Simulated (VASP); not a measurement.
# AgCl and AgBr side by side

AgCl and AgBr in one structure type (Fm3̄m), both calculated in VASP with the r²SCAN functional. They differ in one element alone, Cl and Br, which stand in one column of the periodic table. Each panel has its zero at its own valence-band top.

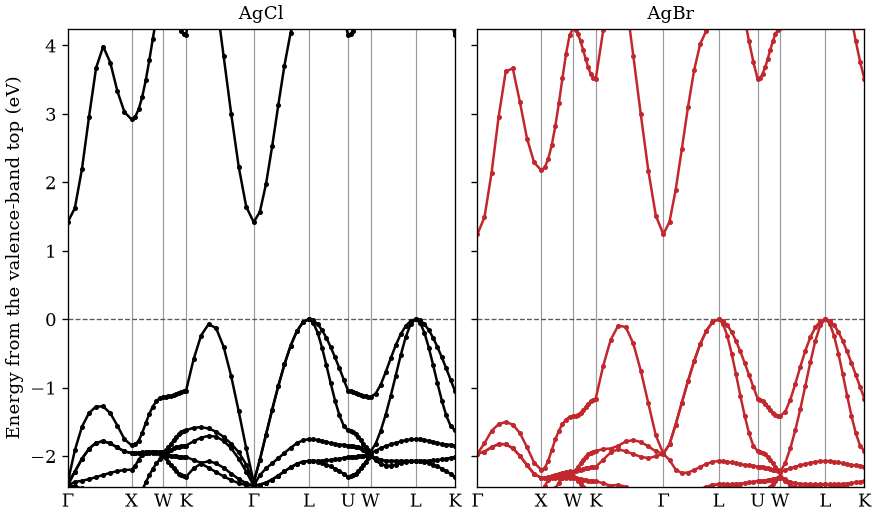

| compound | a (Å) | gap on the path (eV) | kind | valence top | conduction bottom |
| --- | --- | --- | --- | --- | --- |
| AgCl | 5.55 | 1.42 | indirect | L | Γ |
| AgBr | 5.77 | 1.24 | indirect | L | Γ |

From AgCl to AgBr the gap falls, from 1.42 to 1.24 eV. Both gaps are indirect on this path. Spin–orbit coupling is left out, which matters most for the heaviest of them.

Wall times of the underlying runs (VASP, SCF and bands, r2SCAN, 2 atoms, k-mesh 6×6×6, cutoff 350 eV), on shared hosts:

| formula | hardware | wall time |
| --- | --- | --- |
| AgCl | 4 MPI ranks of Intel Xeon Platinum 8375C at 2.90GHz (Ice Lake) | 28 s |
| AgBr | 4 MPI ranks of Intel Xeon 6975P-C (Granite Rapids) | 24 s |
